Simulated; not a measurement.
# A sum rule for KCl

Sylvite (KCl), space group Fm3̄m (No. 225), with a = 6.293 Å. The response was computed with PBE, from independent transitions between the bands, on a mesh of 8 × 8 × 8 k-points, with Gaussian lines of 0.25 eV full width.

All transitions between bands add to the electrons' share of the dielectric constant, ε∞, each weighted by the inverse of its energy.

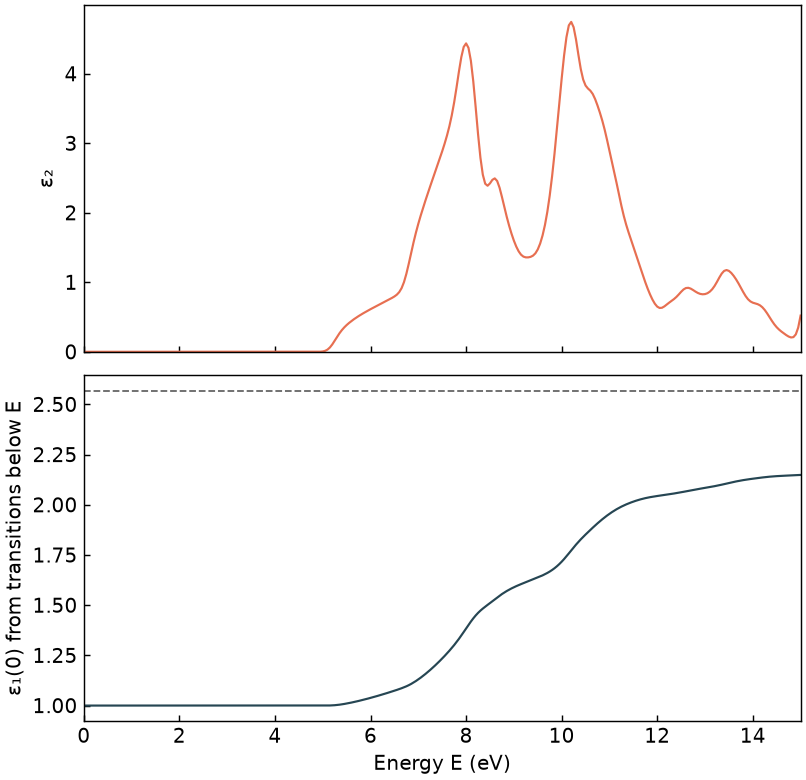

The lower curve adds up the transitions by ε₁(0) = 1 + (2/π) ∫ ε₂(E)/E dE, from zero to the energy on the axis. The dashed line marks where the run's own curve of ε₁ starts, 2.57. Half of what exceeds 1 is reached at 10.2 eV; transitions above 12 eV add 0.52. The integral ends at 2.15; the missing 0.42 belongs to transitions beyond the plot. Weighted with E instead of 1/E, the same integral counts electrons: up to 15 eV it comes to 4.6 electrons for each KCl.

Without local fields ε∞ as a rule comes out larger than with them. The attraction between electron and hole is left out; with a gap this wide it binds excitons that shape the first part of a measured spectrum. Since PBE tends to underestimate gaps, a measured ε∞ is probably lower.

The run (SCF and optical response, PBE, KCl, 2 atoms, k-mesh 6×6×6, cutoff 420 eV, dense mesh 8×8×8) took 4.4 s on 4 threads of Arm Neoverse V1, shared host.
